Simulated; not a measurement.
## Li_Na in Na2WO4 (Fd-3m), charge +1

Wanted: the geometry of Li_Na at charge +1 in Na2WO4 (Fd-3m), and the states that it brings. We take a cell of 56 host atoms with 1 Na taken out and 1 Li put in.

Program: an electronic-structure code. Level of theory: plane-wave PAW DFT, PBEsol; relaxation and single points of a defect supercell at fixed charge in a uniform background. Results are calculated unless marked as measured.

### 1. Set-up

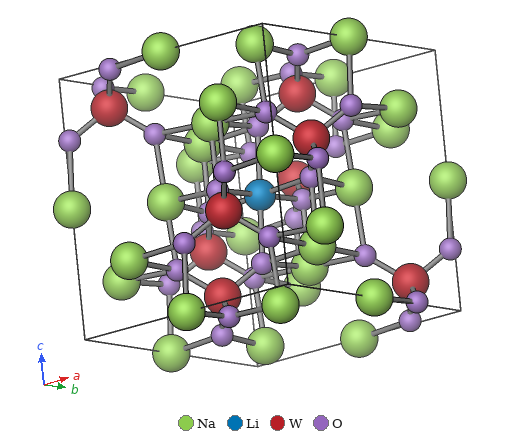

Start, viewed from a free direction; sodium green, lithium blue, tungsten red, oxygen purple. Some periodic images of atoms are drawn too.

The cell holds 56 atoms: 15 Na, 1 Li, 8 W and 32 O. Its edges and angles: a = 9.109 Å, b = 9.109 Å, c = 9.109 Å, α = 90.0°, β = 90.0°, γ = 90.0°. It derives from Na2WO4 (space group Fd-3m). Nearest the centre at fractional (0.875, 0.375, 0.625): Li11 at 0.00 Å, O47 at 2.39 Å, O39 at 2.39 Å, O28 at 2.39 Å, O43 at 2.39 Å, O55 at 2.39 Å, O29 at 2.39 Å, Na3 at 3.22 Å. The cell carries charge +1.

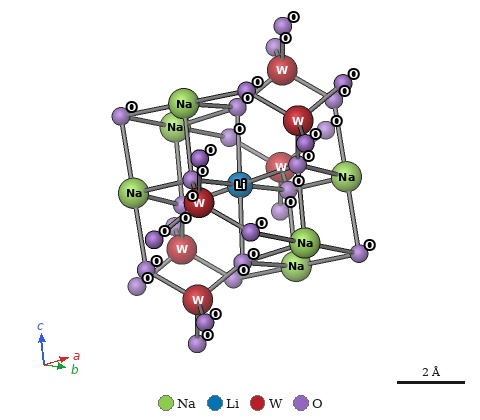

The atoms within 5 Å of the centre.

Screening for the image-charge correction: ε∞ = 2.87, ε0 = 6.09, from a response run on this crystal (DFPT, PBEsol) at that run's own cell.

The cell's shortest repeat is 9.1 Å.

The total moment is held at 1 μB.

### 2. Relaxing the atoms, PBEsol

Each atom starts 0.05 Å or so off its site in a random direction: a symmetric start keeps its symmetry, and would miss off-centre moves and Jahn–Teller distortions. Forces are taken at one point at (¼, ¼, ¼). The cell holds 1 electron fewer than the neutral one, with a uniform background that keeps it neutral on the whole. The electron count is odd, so at least one spin is unpaired; this run locks the moment at 1 μB.

qp1_M1.relax/input.yaml

```yaml
crystal:
  lattice:
    - [9.1091061, 0.0, 0.0]
    - [0.0, 9.1091061, 0.0]
    - [0.0, 0.0, 9.1091061]
  atoms:
    - { symbol: Na, position: [0.125, 0.375, 0.375] }
    - { symbol: Na, position: [0.125, 0.875, 0.875] }
    - { symbol: Na, position: [0.625, 0.375, 0.875] }
    - { symbol: Na, position: [0.625, 0.875, 0.375] }
    - { symbol: Na, position: [0.375, 0.125, 0.375] }
    - { symbol: Na, position: [0.375, 0.625, 0.875] }
    - { symbol: Na, position: [0.875, 0.125, 0.875] }
    - { symbol: Na, position: [0.875, 0.625, 0.375] }
    - { symbol: Na, position: [0.375, 0.375, 0.125] }
    - { symbol: Na, position: [0.375, 0.875, 0.625] }
    - { symbol: Na, position: [0.875, 0.375, 0.625] }
    - { symbol: Na, position: [0.875, 0.875, 0.125] }
    - { symbol: Na, position: [0.125, 0.125, 0.125] }
    - { symbol: Na, position: [0.125, 0.625, 0.625] }
    - { symbol: Na, position: [0.625, 0.125, 0.625] }
    - { symbol: Na, position: [0.625, 0.625, 0.125] }
    - { symbol: W, position: [0.25, 0.25, 0.75] }
    - { symbol: W, position: [0.25, 0.75, 0.25] }
    - { symbol: W, position: [0.75, 0.25, 0.25] }
    - { symbol: W, position: [0.75, 0.75, 0.75] }
    - { symbol: W, position: [0.0, 0.0, 0.5] }
    - { symbol: W, position: [0.0, 0.5, 0.0] }
    - { symbol: W, position: [0.5, 0.0, 0.0] }
    - { symbol: W, position: [0.5, 0.5, 0.5] }
    - { symbol: O, position: [0.36328797, 0.13671203, 0.63671203] }
    - { symbol: O, position: [0.36328797, 0.63671203, 0.13671203] }
    - { symbol: O, position: [0.86328797, 0.13671203, 0.13671203] }
    - { symbol: O, position: [0.86328797, 0.63671203, 0.63671203] }
    - { symbol: O, position: [0.13671203, 0.36328797, 0.63671203] }
    - { symbol: O, position: [0.13671203, 0.86328797, 0.13671203] }
    - { symbol: O, position: [0.63671203, 0.36328797, 0.13671203] }
    - { symbol: O, position: [0.63671203, 0.86328797, 0.63671203] }
    - { symbol: O, position: [0.13671203, 0.13671203, 0.86328797] }
    - { symbol: O, position: [0.13671203, 0.63671203, 0.36328797] }
    - { symbol: O, position: [0.63671203, 0.13671203, 0.36328797] }
    - { symbol: O, position: [0.63671203, 0.63671203, 0.86328797] }
    - { symbol: O, position: [0.36328797, 0.36328797, 0.86328797] }
    - { symbol: O, position: [0.36328797, 0.86328797, 0.36328797] }
    - { symbol: O, position: [0.86328797, 0.36328797, 0.36328797] }
    - { symbol: O, position: [0.86328797, 0.86328797, 0.86328797] }
    - { symbol: O, position: [0.38671203, 0.11328797, 0.11328797] }
    - { symbol: O, position: [0.38671203, 0.61328797, 0.61328797] }
    - { symbol: O, position: [0.88671203, 0.11328797, 0.61328797] }
    - { symbol: O, position: [0.88671203, 0.61328797, 0.11328797] }
    - { symbol: O, position: [0.11328797, 0.38671203, 0.11328797] }
    - { symbol: O, position: [0.11328797, 0.88671203, 0.61328797] }
    - { symbol: O, position: [0.61328797, 0.38671203, 0.61328797] }
    - { symbol: O, position: [0.61328797, 0.88671203, 0.11328797] }
    - { symbol: O, position: [0.11328797, 0.11328797, 0.38671203] }
    - { symbol: O, position: [0.11328797, 0.61328797, 0.88671203] }
    - { symbol: O, position: [0.61328797, 0.11328797, 0.88671203] }
    - { symbol: O, position: [0.61328797, 0.61328797, 0.38671203] }
    - { symbol: O, position: [0.38671203, 0.38671203, 0.38671203] }
    - { symbol: O, position: [0.38671203, 0.88671203, 0.88671203] }
    - { symbol: O, position: [0.88671203, 0.38671203, 0.88671203] }
    - { symbol: O, position: [0.88671203, 0.88671203, 0.38671203] }
  supercell: [1, 1, 1]
  defects: [{ substitution: { at: 10, symbol: Li } }]
total_charge: 1
basis:
  ecutwfc: 420
  xc_grid: 2
hamiltonian:
  xc: pbesol
kpoints:
  mp_grid: { grid: [1, 1, 1], shift: [0.25, 0.25, 0.25] }
magnetization:
  spin_polarized: true
  initial_magnetization: 1
  spin_locking: { lock_magnetization: hard }
scf:
  occupations: { method: fixed }
  max_iter: 100
output:
  forces: true
  charged_corrections: { epsilon: 2.87, static_epsilon: 6.09 }
relax:
  f_tol: 0.02
  max_steps: 80
  random_displacement: { amplitude: 0.05, seed: 4225 }
checkpoint:
  write: "../qp1_M1.relax.run"
  compress: false
  write_wavefunctions: true
  write_every: 100000
```

Command:

```
$ dft run input.yaml --threads 4 --pin off --max-ram 7536MiB --backend cpu --events-out ev --progress --plain --runs-dir out
```

Numbers of over 12 decimals in the logs are rounded to 6 here.

Log:

```text
[... repeated set-up lines and file paths are left out, and long positions are rounded to six places ...]
Engine: dft, aarch64-unknown-linux-gnu
Pseudopotentials: kind: paw
Pseudopotential: Na, paw, valence charge 9, recommended cutoff 420 eV (normal), Na.paw
Pseudopotential: Li, paw, valence charge 3, recommended cutoff 420 eV (normal), Li.paw
Pseudopotential: W, paw, valence charge 14, recommended cutoff 420 eV (normal), W.paw
Pseudopotential: O, paw, valence charge 6, recommended cutoff 420 eV (normal), O.paw
Functional definition: PBEsol
  exchange = pbesol_x
  correlation = pbesol_c
Crystal: 56 atoms, lattice volume = 755.835 Å³
Basis set: ecut = 420 eV, 14771 PW (Γ), exchange–correlation on 128×128×128 points (8 copies of the dense FFT grid, shifted against one another)
Bands: 277, of which v1, the nominal top of the filled ones, is band 221 counted from 1 (220 counted from 0)
Symmetry: 1 space group operations
k-points: 1
Non-local potential: Na, projectors of the file, l = 0: 3, l = 1: 2, l = 2: 1
Non-local potential: Li, projectors of the file, l = 0: 3, l = 1: 2, l = 2: 1
Non-local potential: W, projectors of the file, l = 0: 3, l = 1: 2, l = 2: 2, l = 3: 1
Non-local potential: O, projectors of the file, l = 0: 2, l = 1: 2, l = 2: 1
PAW form: soft (Blöchl's): semilocal exchange-correlation on the pseudo side does not see the compensation charge
PAW frozen core: Na, regenerated for the run's functional, and the local potential with it (the file was generated under x = pbe(κ = 0.804, μ = 0.219515), c = pbe(β = 0.066725))
PAW frozen core: W, regenerated for the run's functional, and the local potential with it (the file was generated under x = pbe(κ = 0.804, μ = 0.219515), c = pbe(β = 0.066725))
PAW frozen core: O, regenerated for the run's functional, and the local potential with it (the file was generated under x = pbe(κ = 0.804, μ = 0.219515), c = pbe(β = 0.066725))
PAW one-centre angular grid: Na, 110 points (default); XC on 64 Gauss nodes
PAW one-centre angular grid: Li, 110 points (default); XC on 64 Gauss nodes
PAW one-centre angular grid: W, 590 points (default); XC on 64 Gauss nodes
PAW one-centre angular grid: O, 110 points (default); XC on 64 Gauss nodes
Initial density: superposition of atomic densities (chi_scale 0.1, normalization cell, long waves kept (reshape's long-wave potential 0.30 eV rms))
Starting moments: Σ|m| = 1 μB on 56 of 56 sites
Initial wavefunctions: pseudopotential atomic-orbital guess
Functional: x = pbesol(κ = 0.804, μ = 0.123457), c = pbesol(β = 0.046)
SCF iter   1: F=—  HF=-122436.043460 eV  |F-HF|=—  |Δ(HF+E_count)|=         —  Δρ=5.91e-2 (↑5.68e-2 ↓5.91e-2)  dr2=1.76e2  dr2_m=3.30e-1  M=1.000 μB ∫|m|=1.063 μB  β_m=0.30  ethr=3.10e-3  ⟨swp⟩=5.0  Hψ=1512  notcnv=0  defer=104
preconditioner: auto → Resta (q_TF=auto, 2.494 Å⁻¹)  ε∞=3.7  [insulator: Δε(μ)=0.130 eV  Ē_g=13.056 eV  n_scr=202 (ndim 8)  ℏωp=21.6 eV  f_vac=0.000  ε∞_Penn≈3.7]
spin=Collinear: Resta preconditioning applied to the charge; magnetization (m = ρ↑ − ρ↓) channel mixes plain (no charge-response kernel on spin).
SCF iter   2: F=—  HF=-122400.608140 eV  |F-HF|=—  |Δ(HF+E_count)|=    3.54e1  Δρ=3.32e-2 (↑3.11e-2 ↓3.32e-2)  dr2=4.92e1  dr2_m=9.22e-2  M=1.000 μB ∫|m|=1.081 μB  β_m=0.42  ethr=3.10e-3  ⟨swp⟩=3.0  Hψ=956  notcnv=0  defer=102
SCF iter   3: F=—  HF=-122387.165871 eV  |F-HF|=—  |Δ(HF+E_count)|=    1.34e1  Δρ=2.35e-2 (↑1.46e-2 ↓2.35e-2)  dr2=1.45e1  dr2_m=3.27e-1  M=1.000 μB ∫|m|=1.172 μB  β_m=0.45  ethr=3.10e-3  ⟨swp⟩=3.5  Hψ=1490  notcnv=0  defer=107
SCF iter   4: F=—  HF=-122384.787680 eV  |F-HF|=—  |Δ(HF+E_count)|=    2.38e0  Δρ=1.38e-2 (↑9.19e-3 ↓1.38e-2)  dr2=4.82e0  dr2_m=1.06e-1  M=1.000 μB ∫|m|=1.157 μB  β_m=0.46  ethr=3.10e-3  ⟨swp⟩=2.0  Hψ=714  notcnv=0  defer=108
SCF iter   5: F=—  HF=-122383.746629 eV  |F-HF|=—  |Δ(HF+E_count)|=    1.04e0  Δρ=1.12e-2 (↑4.72e-3 ↓1.12e-2)  dr2=2.15e0  dr2_m=1.38e-1  M=1.000 μB ∫|m|=1.208 μB  β_m=0.48  ethr=1.09e-3  ⟨swp⟩=3.5  Hψ=871  notcnv=0  defer=102
SCF iter   6: F=—  HF=-122383.580151 eV  |F-HF|=—  |Δ(HF+E_count)|=   1.66e-1  Δρ=9.91e-3 (↑3.32e-3 ↓9.91e-3)  dr2=1.48e0  dr2_m=1.17e-1  M=1.000 μB ∫|m|=1.215 μB  β_m=0.44  ethr=4.87e-4  ⟨swp⟩=2.5  Hψ=691  notcnv=0  defer=107
SCF iter   7: F=—  HF=-122383.451149 eV  |F-HF|=—  |Δ(HF+E_count)|=   1.29e-1  Δρ=7.48e-3 (↑1.83e-3 ↓7.48e-3)  dr2=7.31e-1  dr2_m=8.19e-2  M=1.000 μB ∫|m|=1.214 μB  β_m=0.40  ethr=3.37e-4  ⟨swp⟩=2.0  Hψ=541  notcnv=0  defer=108
SCF iter   8: F=—  HF=-122383.450691 eV  |F-HF|=—  |Δ(HF+E_count)|=   4.58e-4  Δρ=6.35e-3 (↑1.62e-3 ↓6.35e-3)  dr2=4.87e-1  dr2_m=6.79e-2  M=1.000 μB ∫|m|=1.225 μB  β_m=0.43  ethr=1.66e-4  ⟨swp⟩=2.0  Hψ=594  notcnv=0  defer=109
SCF iter   9: F=—  HF=-122383.449474 eV  |F-HF|=—  |Δ(HF+E_count)|=   1.22e-3  Δρ=7.06e-3 (↑1.68e-3 ↓7.06e-3)  dr2=6.38e-1  dr2_m=7.26e-2  M=1.000 μB ∫|m|=1.217 μB  β_m=0.35  ethr=1.10e-4  ⟨swp⟩=2.0  Hψ=493  notcnv=0  defer=108
SCF iter  10: F=—  HF=-122383.434019 eV  |F-HF|=—  |Δ(HF+E_count)|=   1.55e-2  Δρ=3.80e-3 (↑8.43e-4 ↓3.80e-3)  dr2=1.62e-1  dr2_m=2.33e-2  M=1.000 μB ∫|m|=1.219 μB  β_m=0.33  ethr=1.10e-4  ⟨swp⟩=2.0  Hψ=461  notcnv=0  defer=108
SCF iter  11: F=—  HF=-122383.427502 eV  |F-HF|=—  |Δ(HF+E_count)|=   6.52e-3  Δρ=2.35e-3 (↑5.88e-4 ↓2.35e-3)  dr2=5.67e-2  dr2_m=9.63e-3  M=1.000 μB ∫|m|=1.209 μB  β_m=0.36  ethr=3.68e-5  ⟨swp⟩=2.0  Hψ=462  notcnv=0  defer=109
SCF iter  12: F=—  HF=-122383.428595 eV  |F-HF|=—  |Δ(HF+E_count)|=   1.09e-3  Δρ=2.75e-3 (↑3.59e-4 ↓2.75e-3)  dr2=6.17e-2  dr2_m=1.28e-2  M=1.000 μB ∫|m|=1.214 μB  β_m=0.34  ethr=1.29e-5  ⟨swp⟩=2.5  Hψ=463  notcnv=0  defer=109
SCF iter  13: F=—  HF=-122383.428580 eV  |F-HF|=—  |Δ(HF+E_count)|=   1.48e-5  Δρ=1.45e-3 (↑2.76e-4 ↓1.45e-3)  dr2=2.57e-2  dr2_m=3.45e-3  M=1.000 μB ∫|m|=1.210 μB  β_m=0.32  ethr=1.29e-5  ⟨swp⟩=1.5  Hψ=459  notcnv=0  defer=109
SCF iter  14: F=—  HF=-122383.428687 eV  |F-HF|=—  |Δ(HF+E_count)|=   1.07e-4  Δρ=1.19e-3 (↑2.40e-4 ↓1.19e-3)  dr2=1.41e-2  dr2_m=2.38e-3  M=1.000 μB ∫|m|=1.212 μB  β_m=0.29  ethr=5.84e-6  ⟨swp⟩=2.0  Hψ=463  notcnv=0  defer=108
SCF iter  15: F=—  HF=-122383.428568 eV  |F-HF|=—  |Δ(HF+E_count)|=   1.19e-4  Δρ=7.45e-4 (↑1.79e-4 ↓7.45e-4)  dr2=5.14e-3  dr2_m=9.65e-4  M=1.000 μB ∫|m|=1.213 μB  β_m=0.31  ethr=3.19e-6  ⟨swp⟩=1.0  Hψ=458  notcnv=0  defer=106
SCF iter  16: F=—  HF=-122383.430379 eV  |F-HF|=—  |Δ(HF+E_count)|=   1.81e-3  Δρ=6.59e-4 (↑9.20e-5 ↓6.59e-4)  dr2=4.36e-3  dr2_m=7.76e-4  M=1.000 μB ∫|m|=1.214 μB  β_m=0.28  ethr=1.16e-6  ⟨swp⟩=1.0  Hψ=572  notcnv=0  defer=104
[...]
SCF iter   9: F=—  HF=-122384.641339 eV  |F-HF|=—  |Δ(HF+E_count)|=   3.13e-7  Δρ=2.37e-5 (↑7.46e-6 ↓2.37e-5)  dr2=5.86e-6  dr2_m=1.00e-6  M=1.000 μB ∫|m|=1.236 μB  β_m=0.33  ethr=3.70e-9  ⟨swp⟩=2.0  Hψ=571  notcnv=0  defer=90
SCF iter  10: F=—  HF=-122384.641339 eV  |F-HF|=—  |Δ(HF+E_count)|=   1.70e-7  Δρ=1.15e-5 (↑4.40e-6 ↓1.15e-5)  dr2=9.85e-7  dr2_m=2.73e-7  M=1.000 μB ∫|m|=1.236 μB  β_m=0.36  ethr=1.33e-9  ⟨swp⟩=2.0  Hψ=586  notcnv=0  defer=90
SCF iter  11: F=—  HF=-122384.641339 eV  |F-HF|=—  |Δ(HF+E_count)|=   1.52e-7  Δρ=6.00e-6 (↑3.04e-6 ↓6.00e-6)  dr2=3.10e-7  dr2_m=6.74e-8  M=1.000 μB ∫|m|=1.236 μB  β_m=0.43  ethr=2.23e-10  ⟨swp⟩=2.0  Hψ=557  notcnv=0  defer=90
SCF iter  12: F=—  HF=-122384.641339 eV  |F-HF|=—  |Δ(HF+E_count)|=   7.96e-8  Δρ=4.88e-6 (↑1.44e-6 ↓4.88e-6)  dr2=2.35e-7  dr2_m=3.89e-8  M=1.000 μB ∫|m|=1.236 μB  β_m=0.39  ethr=7.03e-11  ⟨swp⟩=2.0  Hψ=655  notcnv=0  defer=90
iter 13 did not close the SCF: its close was put off for a magnetic moment that had not settled (scf_convergence_deferred on its scf_iter line)
SCF iter  13: F=-122384.641339 eV  HF=-122384.641339 eV  |F-HF|=6.22e-8  |Δ(HF+E_count)|=   7.99e-9  Δρ=3.00e-6 (↑9.73e-7 ↓3.00e-6)  dr2=9.58e-8  dr2_m=1.37e-8  M=1.000 μB ∫|m|=1.236 μB  β_m=0.34  ethr=2.27e-11  ⟨swp⟩=2.0  Hψ=1271  notcnv=0
iter 14 did not close the SCF: its close was put off for a magnetic moment that had not settled (scf_convergence_deferred on its scf_iter line)
SCF iter  14: F=-122384.641339 eV  HF=-122384.641339 eV  |F-HF|=1.12e-8  |Δ(HF+E_count)|=   1.82e-9  Δρ=1.50e-6 (↑5.64e-7 ↓1.50e-6)  dr2=2.31e-8  dr2_m=4.06e-9  M=1.000 μB ∫|m|=1.236 μB  β_m=0.35  ethr=2.17e-11  ⟨swp⟩=2.0  Hψ=1104  notcnv=0
iter 15 did not close the SCF: its close was put off for a magnetic moment that had not settled (scf_convergence_deferred on its scf_iter line)
SCF iter  15: F=-122384.641339 eV  HF=-122384.641339 eV  |F-HF|=7.32e-9  |Δ(HF+E_count)|=   3.39e-9  Δρ=1.14e-6 (↑3.92e-7 ↓1.14e-6)  dr2=1.23e-8  dr2_m=1.90e-9  M=1.000 μB ∫|m|=1.236 μB  β_m=0.34  ethr=5.24e-12  ⟨swp⟩=1.0  Hψ=1130  notcnv=0
iter 16 did not close the SCF: its close was put off for a magnetic moment that had not settled (scf_convergence_deferred on its scf_iter line)
SCF iter  16: F=-122384.641339 eV  HF=-122384.641339 eV  |F-HF|=3.64e-10  |Δ(HF+E_count)|=  3.78e-10  Δρ=5.00e-7 (↑2.57e-7 ↓5.00e-7)  dr2=2.24e-9  dr2_m=5.02e-10  M=1.000 μB ∫|m|=1.236 μB  β_m=0.42  ethr=2.80e-12  ⟨swp⟩=1.0  Hψ=1026  notcnv=0
SCF iter  17: F=-122384.641339 eV  HF=-122384.641339 eV  |F-HF|=2.04e-9  |Δ(HF+E_count)|=  7.42e-10  Δρ=5.25e-7 (↑1.81e-7 ↓5.25e-7)  dr2=2.95e-9  dr2_m=3.73e-10  M=1.000 μB ∫|m|=1.236 μB  ethr=1.00e-12  ⟨swp⟩=1.0  Hψ=1121  notcnv=0
SCF 5 converged in 17 iterations: F = -122384.641339 eV  dr2 = 2.95e-9
relax step   5: F+E_penalty+E_count = -122384.64133898 eV  Δ(F+E_penalty+E_count) = -1.807e-3 eV  max|allowed force component| = 1.760e-2 eV/Å  Δτ_max = 0.0111 Å  (17 SCF iters, accepted)
NSCF: frozen V_eff on 1 k-points
the band table was solved once a step of the walk had ended and its energy, with any forces and stress, was formed, with the checks that follow a solve (2240 applications of the Hamiltonian). They found nothing against the state; [...]
SCF converged after 17 iterations
Stability checked in part: among states of this total moment the steps that led to this state did not find it unstable. No probe was made; neither looks for a lower state of another moment (fixed_total_moment; see scf.lower_state_search)
Magnetization: 1.0000 μB (221.0000 up, 220.0000 down)
Absolute magnetization: 1.2366 μB (∫|ρ↑−ρ↓|, with the PAW one-centre terms)
Spin contamination: 0.0011 ħ² per cell (⟨S²⟩ above its minimum at these occupations)
Per-site moments (μB) at R_I (Å): [(0.000371313, 0.983796), (0.000296608, 0.980169), (0.000353297, 0.982586), [... 53 left out ...]
Free energy (F): -122384.641339 eV
Harris-Foulkes:  -122384.641339 eV  (|F-HF|=2.04e-9)
Internal energy: -122384.641339 eV  (E = F + TS)
E sigma→0 (E₀):  -122384.641339 eV
Fermi energy:    4.198625 (↑ 4.168538, ↓ 4.198625) eV
--- Per-component energies (eV) ---
  E_band       = -5754.124219
  E_kinetic    = 10973.664424
  E_local      = -39449.507507  (includes V_loc(G=0)·N_el)
  E_nonlocal   = 3269.886683
  E_hartree    = 13905.201315
  E_xc         = -5010.782124
  E_vxc        = -5618.318927  (∫ρ·V_xc dr)
  E_paw        = -76174.749382  (= ΣΔE_a)
  E_vpaw       = -2740.330293  (= ΣTr[D̂ρ^β])
  E_aug_tail   = 0.078711  (compensation charges beyond the density's cutoff)
  E_ewald      = -29902.157416
  E_core_change = 3.723957  (= ΣΔE_core)
  E_smearing   = -0.000000  (= −TS)
  E_closure    = -0.000000  (closes the sum)
  E_deformation_potential = 14.148288  (in the stress; not in F)
  Σ components = -122384.641339   (vs F -122384.641339, Δ=0.00e0)
--- Forces (eV/Å), atoms counted from 1 ---
  atom   1  Na    -0.00393851     0.00022586    -0.00283522
  atom   2  Na    -0.00195583     0.00061669    -0.00328722
  atom   3  Na    -0.00679171     0.00237422    -0.00378559
  [... 3 atoms left out ...]
  atom   7  Na    -0.00347401     0.00034626     0.00347541
  [... 3 atoms left out ...]
  atom  11  Li    -0.01237092    -0.00729528     0.00917081
  [... 3 atoms left out ...]
  atom  15  Na     0.00025523    -0.00035130    -0.00358487
  [... 12 atoms left out ...]
  atom  28  O      0.00259232    -0.00191026     0.00138971
  atom  29  O      0.00151994     0.00226885    -0.00211553
  [... 9 atoms left out ...]
  atom  39  O      0.00381934    -0.00122923     0.00002508
  [... 3 atoms left out ...]
  atom  43  O      0.01186008    -0.00573630    -0.00869923
  [... 3 atoms left out ...]
  atom  47  O     -0.00855317     0.00864726    -0.00519848
  [... 7 atoms left out ...]
  atom  55  O      0.01023375     0.00857369     0.01275194
  [... 1 atom left out ...]
  max |Σ_I F_I| component: 1.89e-4 eV/Å
--- Charged-cell corrections in eV (Makov–Payne, q = +1.000 e, ε = 6.090) ---
  F (periodic)     = -122384.641339  (uncorrected; the corrections below are reported, never added to it)
  E_corr1          = +0.368242  (monopole, q²α_M/2εL)
  F Makov-Payne    = -122384.273097  (F + E_corr1; no measured alignment; for a localised charge, not one spread in a band: unchecked)
  no potential alignment in this run, which stands beside a crystal: run the host's input off dft write-host-input, and read the two finished runs by dft place-levels (neither reads a slab, a wire or a sheet, whose cell leaves a vacuum)
--- Band table (eV) ---
  k-point 0 ↑: bands = ["-68.6207", "-68.6200", "-68.6185", "-68.6184", [... 269 left out ...] "14.3577", "14.3692", "14.4215", "14.6334"]
  k-point 0 ↓: bands = ["-68.6258", "-68.6251", "-68.6238", "-68.6237", [... 269 left out ...] "14.3656", "14.3769", "14.4312", "14.6430"]
--- Relaxed structure (5 steps of the walk, 5 accepted, 0 SCFs on fresh bases) ---
  F+E_penalty+E_count = -122384.64133898 eV   max|allowed force component| = 1.760e-2 eV/Å
  atoms:
    - { symbol: Na, position: [0.122780, 0.374581, 0.377703] }
    - { symbol: Na, position: [0.125305, 0.874817, 0.876797] }
    - { symbol: Na, position: [0.626178, 0.375152, 0.874367] }
    [... 3 atoms left out ...]
    - { symbol: Na, position: [0.874913, 0.126869, 0.873465] }
    [... 3 atoms left out ...]
    - { symbol: Li, position: [0.872229, 0.378445, 0.625051] }
    [... 3 atoms left out ...]
    - { symbol: Na, position: [0.625834, 0.126621, 0.625633] }
    [... 12 atoms left out ...]
    - { symbol: O, position: [0.861070, 0.625913, 0.638912] }
    - { symbol: O, position: [0.125662, 0.361969, 0.639446] }
    [... 9 atoms left out ...]
    - { symbol: O, position: [0.860792, 0.362005, 0.375988] }
    [... 3 atoms left out ...]
    - { symbol: O, position: [0.886991, 0.123212, 0.611899] }
    [... 3 atoms left out ...]
    - { symbol: O, position: [0.623625, 0.388194, 0.612123] }
    [... 7 atoms left out ...]
    - { symbol: O, position: [0.887592, 0.388529, 0.875231] }
    [... 1 atom left out ...]
```

Run time: 3.3 min. Hardware: 4 threads of Arm Neoverse V1, shared host; peak memory 2.4 GiB.

(Continued in part 2 of 2.)

[Logs are printed without paths, hosts, clocks, repeated set-up lines and the standing remarks that a program may print on its own settings, such as how far it seeks lower states.]

[Hosts, paths, dates, database ids (printed as entryN), source tags and the programs' standing remarks are cut or masked in the printed files.]

[A defect's name tells the site on which it was built; relaxed atoms can leave that site.]

[For some hosts the program warned that the k-mesh of the response run may be too coarse for force constants and the static dielectric constant; such warnings are not shown here.]
